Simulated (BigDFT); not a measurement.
System: MgTl, space group Pm-3m (No. 221).

Input of the run:
```
dft:
  hgrids: [0.48995, 0.48995, 0.48995]
  rmult: [10.0, 8.0]
  ixc: PBE
  gnrm_cv: 3.e-05
  ncong: 1
  idsx: 6
  itermax: 4
  nrepmax: 1
kpt:
  method: mpgrid
  ngkpt: [5, 5, 5]
mix:
  iscf: 17
  itrpmax: 70
  rpnrm_cv: 3.e-09
  norbsempty: 5
  tel: 0.00183747
  occopt: 2
  alphamix: 0.5
  alphadiis: 1.0
ig_occupation:
  Mg: {3d: 0.0, 3p: 0.0, 3s: 2.0}
  Tl: {5d: 10.0, 6p: 1.0, 6s: 2.0}
```

Launched with:
```bash
OMP_NUM_THREADS=1 bigdft
```

How it was computed, with BigDFT 1.9.6: DFT in wavelets with pseudopotentials, no spin polarisation; energies at scaled volumes of the given cell, shape and fractions fixed, counted from the fit's minimum, third-order Birch-Murnaghan fit. Level: PBE.

```tsv
setting	value
k mesh	5×5×5
occupations	Fermi–Dirac
smearing width	0.05 eV
potentials	GTH PBE
program settings	supercell 1,0,0,0,1,0,0,0,1, grid points 14,14,14
```

What does the calculation give for the energy and pressure against volume? The volume takes the values 22.44, 22.92, 23.40, 23.88, 24.35, 24.83, 25.31 Å³/atom.

A third-order Birch–Murnaghan fit gives V0 = 25.16 Å³/atom, B0 = 36.9 GPa and B′ = 4.7. The energy falls from 41.68 meV/atom at volume 22.44 Å³/atom to 0.11 meV/atom at 25.31 Å³/atom. The pressure falls from 5.48 GPa at volume 22.44 Å³/atom to −0.22 GPa at 25.31 Å³/atom, and changes sign near 25.16 Å³/atom.

| volume (Å³/atom) | energy (meV/atom) | pressure (GPa) |
| --- | --- | --- |
| 22.44 | 41.68 | 5.48 |
| 22.92 | 27.20 | 4.26 |
| 23.40 | 16.17 | 3.16 |
| 23.88 | 8.26 | 2.17 |
| 24.35 | 3.12 | 1.28 |
| 24.83 | 0.49 | 0.49 |
| 25.31 | 0.11 | −0.22 |

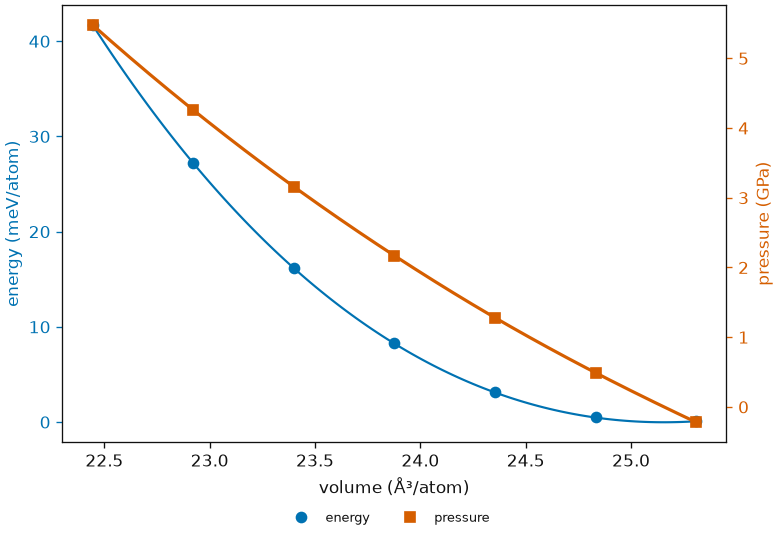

Note: coarse mesh; spin-orbit coupling left out, heavy elements.

Cost: a run of the PBE equation of state behind this took 11 min of wall time on one thread of Intel Xeon Platinum 8488C (Sapphire Rapids). The host was shared with other jobs.
